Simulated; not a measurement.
# Elastic response of BPO4 (I-4) (96 atoms), part 2 of 3

How stiff is BPO4 (I-4) (96 atoms), and how do its levels respond to strain?

Kohn-Sham DFT, LDA, PAW (set soft_2), plane waves.

The cell: 16 B, 16 P and 64 O. Only the Γ point is sampled.

So far. Step 2 (Single point at the start): The r.m.s. force at the start is 0.77 eV/Å. Step 3 (Cell and atoms relaxed): The relaxation converged after 6 steps, with a largest force component of 5.2e-4 eV/Å.

The database entry behind the starting cell is an old determination (1934), so it need not match the best structure at ambient conditions.

### Step 4. Single point at the relaxed geometry

One more single point at the end of the walk gives the fuller output and checks the residual forces.

Input file input.yaml:

```yaml
crystal:
  lattice:
    - [8.63638, -3.0e-05, 3.0e-05]
    - [-3.0e-05, 8.63639, -8.0e-05]
    - [5.0e-05, -0.00012, 13.24075]
  atoms:
    - { symbol: B, position: [0.0002, 0.25017, 0.12495] }
    - { symbol: B, position: [0.25019, 0.00017, 0.37495] }
    - { symbol: P, position: [0.0002, 0.00017, 0.99994] }
    - { symbol: P, position: [0.2502, 0.25016, 0.24994] }
    - { symbol: O, position: [0.07061, 0.13001, 0.06347] }
    - { symbol: O, position: [0.42979, 0.37034, 0.06349] }
    [... 84 atom lines left out ...]
    - { symbol: O, position: [0.63004, 0.92975, 0.93641] }
    - { symbol: O, position: [0.87037, 0.57058, 0.93641] }
    - { symbol: O, position: [0.82062, 0.87999, 0.81348] }
    - { symbol: O, position: [0.67978, 0.62032, 0.81348] }
    - { symbol: O, position: [0.88004, 0.67975, 0.68641] }
    - { symbol: O, position: [0.62036, 0.82058, 0.68641] }
kpoints:
  mp_grid: { grid: [1, 1, 1] }
hamiltonian:
  xc: lda
scf:
  occupations: { method: fixed }
output:
  forces: true
  stress: true
  populations: intrinsic
  dos:
    method: { smearing: { sigma: 0.08 } }
    de: 0.1
    projected: { site_lists: { B: [B], O: [O], P: [P] } }
  eigenvalues: true
  write_density: true
  write_potential: true
  volumetric_format: npy
```

Launch:

```
$ dft run input.yaml --threads 4 --pin off --max-ram 8192MiB --backend cpu --events-out ev --progress --plain --runs-dir out
```

Numbers of over 12 decimals in the logs are rounded to 6 here.

What it wrote:

```text
Warning: at least one further symmetry operation maps every atom of the structure, as the run holds it, onto an atom to within 1.41e-5 (fractional), and is not used: to satisfy it, and what else the atoms miss by up to 2.00e-5, twice crystal.symmetry.tolerance (1.0e-5), an atom would have to move by the tolerance or more, and atoms are only ever moved by less. [...]
[...]
Crystal: 96 atoms, lattice volume = 987.590 Å³
Basis set: ecut = 420 eV, 19341 PW (Γ)
Bands: 352, of which v1, the nominal top of the filled ones, is band 256 counted from 1 (255 counted from 0)
Symmetry: 1 space group operations
[...]
k-points: 1
[...]
SCF iter   1: F=—  HF=-49617.392230 eV  |F-HF|=—  |Δ(HF+E_count)|=         —  Δρ=1.31e-2  dr2=1.37e0  ethr=1.77e-3  ⟨swp⟩=6.0  Hψ=1413  notcnv=0  defer=92
[...]
SCF iter   8: F=-49616.978718 eV  HF=-49616.978718 eV  |F-HF|=5.41e-9  |Δ(HF+E_count)|=   2.91e-7  Δρ=1.92e-6  dr2=2.83e-8  ethr=1.95e-11  ⟨swp⟩=29.0  Hψ=4026  notcnv=0
SCF 1 converged in 8 iterations: F = -49616.978718 eV  dr2 = 2.83e-8
[...]
SCF converged after 8 iterations
Free energy (F): -49616.978718 eV
[...]
Internal energy: -49616.978718 eV  (E = F + TS)
E sigma→0 (E₀):  -49616.978718 eV
Fermi energy:    2.782143 eV
[...]
--- Forces (eV/Å), atoms counted from 1 ---
  atom   1  B     -0.00003060    -0.00015512    -0.00199844
  atom   2  B     -0.00015190    -0.00072742    -0.00162084
  atom   3  P     -0.00154640    -0.00375779     0.00307096
  atom   4  P      0.00046780     0.00064422     0.00395910
  atom   5  O      0.00030815     0.00292945     0.00235010
  atom   6  O     -0.00086390    -0.00074755     0.00019518
  atom   7  O      0.00036467    -0.00017564    -0.00025270
  atom   8  O      0.00074427     0.00023235     0.00043524
  atom   9  O     -0.00049189     0.00029148     0.00083219
  atom  10  O      0.00069160    -0.00032798     0.00089547
  atom  11  O      0.00126756    -0.00054778    -0.00113918
  atom  12  O     -0.00267278     0.00014817    -0.00198328
  atom  13  B     -0.00036433     0.00061202    -0.00097069
  atom  14  B      0.00118574    -0.00046861    -0.00098052
[...]
atom  95  O     -0.00054556    -0.00025214     0.00024978
  atom  96  O      0.00268320    -0.00095578     0.00252637
  max |Σ_I F_I| component: 2.44e-5 eV/Å
--- Stress (GPa, compression-positive) ---
       -0.021429       0.002923      -0.000345
        0.002922      -0.021616       0.002983
       -0.000345       0.002983      -0.006610
  P = ⅓ Tr σ = -0.0166 GPa (-0.166 kbar)
--- Band table (eV) ---
[...]
--- intrinsic populations: 96 sites ---
  site symbol       q [e]
     0      B      2.4428
     1      B      2.4428
     2      P      2.7897
[...]
95      O      6.6918
  spilling = 0.000000 (of n_electrons = 512.000000)
```

Elapsed: 8.9 s, on 4 threads of Intel Xeon Platinum 8488C (Sapphire Rapids), shared host; peak memory 1.2 GiB; 32 s of CPU time.

The program notes that the atoms just miss a symmetry operation.

Numbers from this run:

```
free energy                                      : -49616.9787 eV
free energy per atom                             : -516.8435 eV/atom
SCF cycles                                       : 8
pressure                                         : -0.01655 GPa
r.m.s. force component                           : 0.00141 eV/Å
longest force                                    : 0.0072 eV/Å
Fermi energy                                     : 2.782 eV
gap (highest filled to lowest empty level) : 7.442 eV
```

Intrinsic-atomic-orbital charges by element:

```csv
element,coordination,atoms,mean charge (e),spread,least,most
B,all,16,0.557,0,0.557,0.557
O,all,64,-0.692,0,-0.692,-0.692
P,all,16,2.21,0,2.21,2.21
```

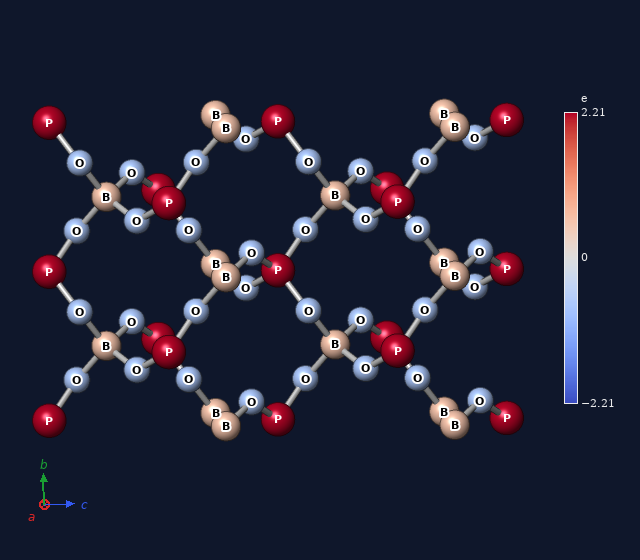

Atoms coloured by intrinsic-atomic-orbital charge. Drawn is a slice 4 Å thick, seen along the normal of the bc plane.

States in the cell by windows of 1 eV, zero at the Fermi level; the larger projections on atomic orbitals stand beside the total:

```csv
from (eV),to (eV),total,O p,B p,P p
-14,-11,0.0,0.0,0.0,0.0
-11,-10,2.2,1.4,0.0,0.0
-10,-9,19.9,12.6,1.0,0.5
-9,-8,18.8,12.0,1.6,1.2
-8,-7,21.4,14.2,2.6,2.4
-7,-6,51.7,35.1,8.0,6.3
-6,-5,14.1,9.8,2.2,1.6
-5,-4,0.0,0.0,0.0,0.0
-4,-3,39.5,31.6,1.2,2.5
-3,-2,59.0,51.8,1.0,2.1
-2,-1,65.1,58.8,0.7,1.3
-1,0,86.0,82.5,0.4,0.4
0,1,6.5,6.4,0.0,0.0
1,5,0.0,0.0,0.0,0.0
```

The curve was stored every 0.100 eV, coarse against its broadening of 0.08 eV, so these counts are rough.

With fixed occupations the program's Fermi level is the highest filled level; weight inside the gap is the broadening of levels at its edges.

Between -21 and -14 eV lie 128 more states.

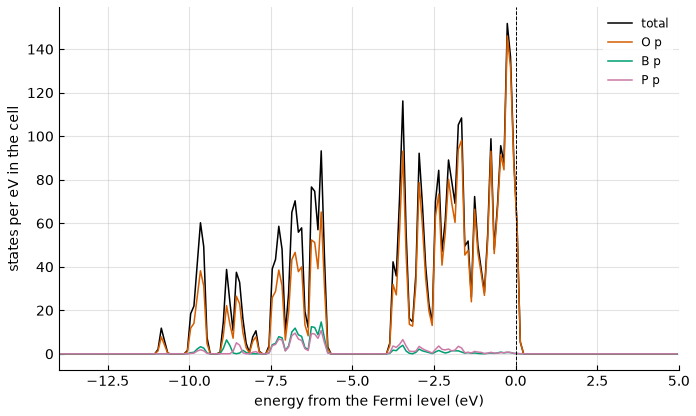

Total and projected density of states, with the broadening of the input.

The levels nearest the highest filled one (over half full), pooled over k-points and spins:

```csv
level less the highest filled one (eV),occupation
-0.0056,2
-0.0055,2
-0.0055,2
-0.0055,2
0,2
0,2
7.44,0
8.38,0
8.64,0
8.64,0
8.76,0
8.76,0
```

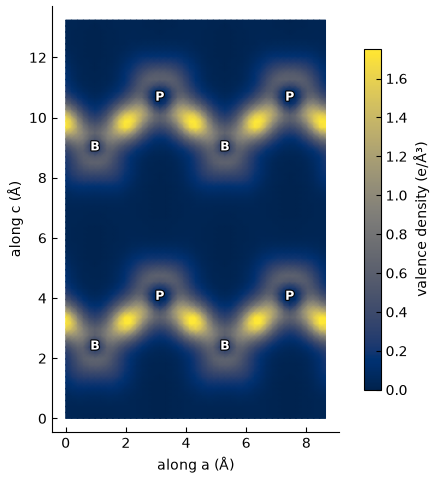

Valence density in the ac plane at fractional y = 0.000, with atoms of B and P within 0.2 Å of it. It is the smooth field of the valence electrons, not physical close to the nuclei. The map starts off the cell's origin, so that atoms lie inside it.

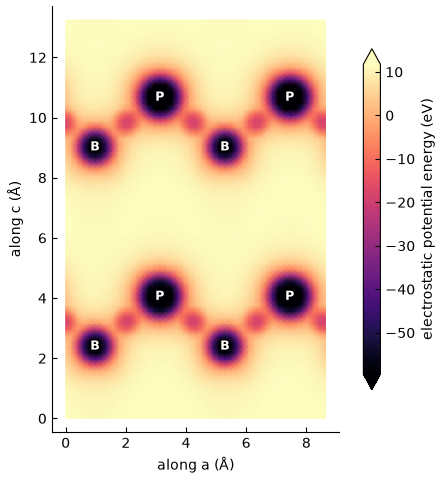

Electrostatic potential energy in the ac plane at fractional y = 0.000, with atoms of B and P within 0.2 Å of it. With pseudopotentials it is smooth inside the atoms' cores, unlike the true potential. The map starts off the cell's origin, so that atoms lie inside it.

Filled and empty levels are parted by 7.44 eV at Γ alone; the mesh holds the band edges only if they fold onto it, so the gap at this level can be narrower or closed, while local or semilocal functionals tend to narrow gaps against experiment. Mean intrinsic-atomic-orbital charges: B +0.56, O -0.69, P +2.21 e.

### Step 5. Volume -3 %

The relaxed cell is scaled evenly and the atoms are relaxed again; the stress at the end gives one point of P(V).

input.yaml, the sections that differ from step 4:

```yaml
crystal:
  lattice:
    - [8.54914, -3.0e-05, 3.0e-05]
    - [-3.0e-05, 8.54915, -8.0e-05]
    - [5.0e-05, -0.00012, 13.107]
  atoms:
    [... the 96 atom lines of step 4 ...]
output:
  forces: true
  eigenvalues: true
  stress: true
relax:
  f_tol: 0.05
  max_steps: 70
# kpoints, hamiltonian, scf: as in step 4
```

What it wrote:

```text
[...]
Warning: output.stress: scf.convergence.dr2_threshold = 1e-7 eV (the SCF's general default) is looser than the 9.6e-9 eV advised for a printed stress (1e-10 eV for each atom of the cell: 96). What an SCF threshold leaves in a stress goes as its square root, and in the free energy as the threshold itself, and one threshold admits the most on a small cell: [...]
[...]
Crystal: 96 atoms, lattice volume = 957.963 Å³
Basis set: ecut = 420 eV, 18675 PW (Γ)
Bands: 352, of which v1, the nominal top of the filled ones, is band 256 counted from 1 (255 counted from 0)
Symmetry: 1 space group operations
[...]
k-points: 1
[...]
SCF iter   1: F=—  HF=-49616.698356 eV  |F-HF|=—  |Δ(HF+E_count)|=         —  Δρ=1.33e-2  dr2=1.35e0  ethr=1.77e-3  ⟨swp⟩=6.0  Hψ=1413  notcnv=0  defer=92
[...]
SCF iter   5: F=—  HF=-49616.288512 eV  |F-HF|=—  |Δ(HF+E_count)|=   1.15e-4  Δρ=4.59e-5  dr2=1.64e-5  ethr=5.90e-8  ⟨swp⟩=2.0  Hψ=504  notcnv=0  defer=94
SCF iter   6: F=-49616.288514 eV  HF=-49616.288515 eV  |F-HF|=6.68e-7  |Δ(HF+E_count)|=   3.11e-6  Δρ=1.68e-5  dr2=2.04e-6  ethr=3.20e-9  ⟨swp⟩=22.0  Hψ=3182  notcnv=0
SCF 1 converged in 6 iterations: F = -49616.288514 eV  dr2 = 2.04e-6
[...]
relax step   1: F+E_penalty+E_count = -49616.28851438 eV  Δ(F+E_penalty+E_count) = +0.000e0 eV  max|allowed force component| = 4.702e-1 eV/Å  Δτ_max = 0.0000 Å  (6 SCF iters, dr2 threshold 6.25e-5 eV, accepted)
[...]
relax step   2: F+E_penalty+E_count = -49616.50523441 eV  Δ(F+E_penalty+E_count) = -2.167e-1 eV  max|allowed force component| = 3.496e-1 eV/Å  Δτ_max = 0.0081 Å  (5 SCF iters, dr2 threshold 1.38e-5 eV, accepted)
[...]
relax step   3: F+E_penalty+E_count = -49616.76997999 eV  Δ(F+E_penalty+E_count) = -2.647e-1 eV  max|allowed force component| = 9.170e-3 eV/Å  Δτ_max = 0.0237 Å  (6 SCF iters, dr2 threshold 7.64e-6 eV, accepted)
[...]
relax step   4: F+E_penalty+E_count = -49616.76998012 eV  Δ(F+E_penalty+E_count) = -1.286e-7 eV  max|allowed force component| = 9.092e-3 eV/Å  Δτ_max = 0.0000 Å  (3 SCF iters, accepted)
SCF converged after 3 iterations
Free energy (F): -49616.769980 eV
[...]
Internal energy: -49616.769980 eV  (E = F + TS)
E sigma→0 (E₀):  -49616.769980 eV
Fermi energy:    3.139896 eV
[...]
Σ components = -49616.769980   (vs F -49616.769980, Δ=0.00e0)
--- Forces (eV/Å), atoms counted from 1 ---
  atom   1  B      0.00371515     0.00040928    -0.00294716
  atom   2  B      0.00019728     0.00271176    -0.00398908
  atom   3  P      0.00048809     0.00567045     0.00048621
  atom   4  P     -0.00129755     0.00017324     0.00005004
[...]
atom  96  O     -0.00020571    -0.00702435    -0.00367629
  max |Σ_I F_I| component: 1.35e-5 eV/Å
--- Stress (GPa, compression-positive) ---
        1.544660      -0.000566      -0.000790
       -0.000567       1.544073       0.001460
       -0.000790       0.001460       2.606066
  P = ⅓ Tr σ = 1.8983 GPa (18.983 kbar)
--- Band table (eV) ---
[...]
--- Relaxed structure (4 steps of the walk, 4 accepted, 0 SCFs on fresh bases) ---
  F+E_penalty+E_count = -49616.76998012 eV   max|allowed force component| = 9.092e-3 eV/Å
  atoms:
    - { symbol: B, position: [0.000189078, 0.250167, 0.124953] }
    - { symbol: B, position: [0.250194, 0.000161092, 0.374957] }
    - { symbol: P, position: [0.000195483, 0.000157729, 0.999950] }
    - { symbol: P, position: [0.250191, 0.250173, 0.249950] }
[...]
- { symbol: O, position: [0.620095, 0.824266, 0.686447] }
```

Run time: 21 s. Hardware: 4 threads; peak memory 1.2 GiB; 76 s of CPU time.

The program notes that the SCF threshold is loose for the stress.

The relaxation converged after 4 steps, 0.481 eV below its start, with a largest force component of 0.0091 eV/Å.

Volume -3 %: the energy stands 0.209 eV above that of the reference, at a pressure of 1.90 GPa.

### Step 6. Volume +3 %

The relaxed cell is scaled to another volume.

Input and log are left out; they have the form of those shown for this kind of step.

It took 22 s on 4 threads of Intel Xeon Platinum 8488C (Sapphire Rapids), shared host; peak memory 1.3 GiB; 81 s of CPU time.

The relaxation converged after 4 steps, 0.434 eV below its start, with a largest force component of 0.0052 eV/Å.

Volume +3 %: the energy stands 0.158 eV above that of the reference, at a pressure of -1.80 GPa.

### Step 7. Volume -6 %

The relaxed cell is scaled to another volume.

Input and log are left out; they have the form of those shown for this kind of step.

Run time: 21 s. Hardware: 4 threads of Intel Xeon Platinum 8488C (Sapphire Rapids), shared host; peak memory 1.2 GiB.

The relaxation converged after 4 steps, 2.04 eV below its start, with a largest force component of 0.020 eV/Å.

Volume -6 %: the energy stands 0.762 eV above that of the reference, at a pressure of 4.09 GPa.

### Step 8. Volume +6 %

The relaxed cell is scaled to another volume.

Input and log are left out; they have the form of those shown for this kind of step.

The job ended after 24 s (4 threads of Intel Xeon Platinum 8488C (Sapphire Rapids), shared host; peak memory 1.3 GiB).

The relaxation converged after 4 steps, 1.64 eV below its start, with a largest force component of 0.022 eV/Å.

Volume +6 %: the energy stands 0.648 eV above that of the reference, at a pressure of -3.40 GPa.

### Step 9. Volume -10 %

The relaxed cell is scaled to another volume.

Input and log are left out; they have the form of those shown for this kind of step.

Run time: 23 s. Hardware: 4 threads of Intel Xeon Platinum 8488C (Sapphire Rapids), shared host; peak memory 1.2 GiB; 83 s of CPU time.

The relaxation converged after 4 steps, 6.10 eV below its start, with a largest force component of 0.0036 eV/Å.

Volume -10 %: the energy stands 2.27 eV above that of the reference, at a pressure of 8.02 GPa.

### Step 10. Stretched by 1 % along x

The relaxed cell is strained along x alone, which gives the stiffness along x and its coupling to y and z.

input.yaml, the sections that differ from step 5:

```yaml
crystal:
  lattice:
    - [8.72274, -3.0e-05, 3.0e-05]
    - [-3.0e-05, 8.63639, -8.0e-05]
    - [5.0e-05, -0.00012, 13.24075]
  atoms:
    [... the 96 atom lines of step 4 ...]
# kpoints, hamiltonian, scf, output, relax: as in step 5
```

What it wrote:

```text
[...]
Crystal: 96 atoms, lattice volume = 997.465 Å³
Basis set: ecut = 420 eV, 19557 PW (Γ)
Bands: 352, of which v1, the nominal top of the filled ones, is band 256 counted from 1 (255 counted from 0)
Symmetry: 1 space group operations
[...]
k-points: 1
[...]
SCF iter   1: F=—  HF=-49617.287038 eV  |F-HF|=—  |Δ(HF+E_count)|=         —  Δρ=1.31e-2  dr2=1.38e0  ethr=1.77e-3  ⟨swp⟩=6.0  Hψ=1413  notcnv=0  defer=92
[...]
SCF iter   6: F=-49616.870381 eV  HF=-49616.870388 eV  |F-HF|=6.69e-6  |Δ(HF+E_count)|=   6.57e-6  Δρ=4.21e-5  dr2=1.27e-5  ethr=1.22e-8  ⟨swp⟩=21.0  Hψ=2623  notcnv=0
SCF 1 converged in 6 iterations: F = -49616.870381 eV  dr2 = 1.27e-5
[...]
relax step   1: F+E_penalty+E_count = -49616.87038101 eV  Δ(F+E_penalty+E_count) = +0.000e0 eV  max|allowed force component| = 2.951e-1 eV/Å  Δτ_max = 0.0000 Å  (6 SCF iters, dr2 threshold 6.25e-5 eV, accepted)
[...]
relax step   2: F+E_penalty+E_count = -49616.90613579 eV  Δ(F+E_penalty+E_count) = -3.575e-2 eV  max|allowed force component| = 1.818e-1 eV/Å  Δτ_max = 0.0035 Å  (4 SCF iters, dr2 threshold 5.44e-6 eV, accepted)
[...]
relax step   3: F+E_penalty+E_count = -49616.94306479 eV  Δ(F+E_penalty+E_count) = -3.693e-2 eV  max|allowed force component| = 8.186e-3 eV/Å  Δτ_max = 0.0092 Å  (7 SCF iters, accepted)
SCF converged after 7 iterations
Free energy (F): -49616.943065 eV
[...]
Internal energy: -49616.943065 eV  (E = F + TS)
E sigma→0 (E₀):  -49616.943065 eV
Fermi energy:    2.687583 eV
[...]
--- Forces (eV/Å), atoms counted from 1 ---
  atom   1  B     -0.00038253    -0.00026627    -0.00205237
  atom   2  B     -0.00007762    -0.00009815    -0.00172331
  atom   3  P     -0.00006957    -0.00033568    -0.00776650
  atom   4  P      0.00021466    -0.00003314    -0.00735426
  atom   5  O      0.00135053     0.00410321     0.00377309
  atom   6  O     -0.00135397    -0.00355065     0.00317906
  atom   7  O      0.00067663     0.00323017     0.00116381
  atom   8  O     -0.00055283    -0.00338317     0.00112679
  atom   9  O      0.00144090     0.00375284     0.00342288
  atom  10  O     -0.00131299    -0.00408722     0.00366753
  atom  11  O     -0.00031264     0.00274496     0.00180099
  atom  12  O     -0.00029586    -0.00293507     0.00141826
  atom  13  B      0.00019309    -0.00004922    -0.00192642
  atom  14  B     -0.00047683     0.00006162    -0.00218257
[...]
atom  95  O      0.00041540     0.00301695     0.00130266
  atom  96  O     -0.00018975    -0.00277817     0.00148419
  max |Σ_I F_I| component: 4.89e-5 eV/Å
--- Stress (GPa, compression-positive) ---
       -1.494544       0.014809      -0.000449
        0.014809       0.385052       0.001222
       -0.000449       0.001222      -0.438948
  P = ⅓ Tr σ = -0.5161 GPa (-5.161 kbar)
--- Band table (eV) ---
[...]
--- Relaxed structure (3 steps of the walk, 3 accepted, 0 SCFs on fresh bases) ---
  F+E_penalty+E_count = -49616.94306479 eV   max|allowed force component| = 8.186e-3 eV/Å
  atoms:
    - { symbol: B, position: [0.000200184, 0.250171, 0.125183] }
    - { symbol: B, position: [0.250194, 0.000165259, 0.375182] }
    - { symbol: P, position: [0.000199609, 0.000166861, 0.999635] }
    - { symbol: P, position: [0.250198, 0.250166, 0.249633] }
[...]
- { symbol: O, position: [0.620486, 0.819388, 0.686438] }
```

Wall time 19 s (4 threads); peak memory 1.2 GiB; 67 s of CPU time.

The relaxation converged after 3 steps, 0.0727 eV below its start, with a largest force component of 0.0082 eV/Å.

Stretched by 1 % along x: the energy stands 0.0357 eV above that of the reference, at a pressure of -0.516 GPa.

[end of part 2 of 3]

[Logs are printed without paths, hosts, clocks, repeated set-up lines and the standing remarks that a program may print on its own settings, such as how far it seeks lower states.]

[Hosts, paths, dates, database ids (printed as entryN), source tags and the programs' standing remarks are cut or masked in the printed files.]
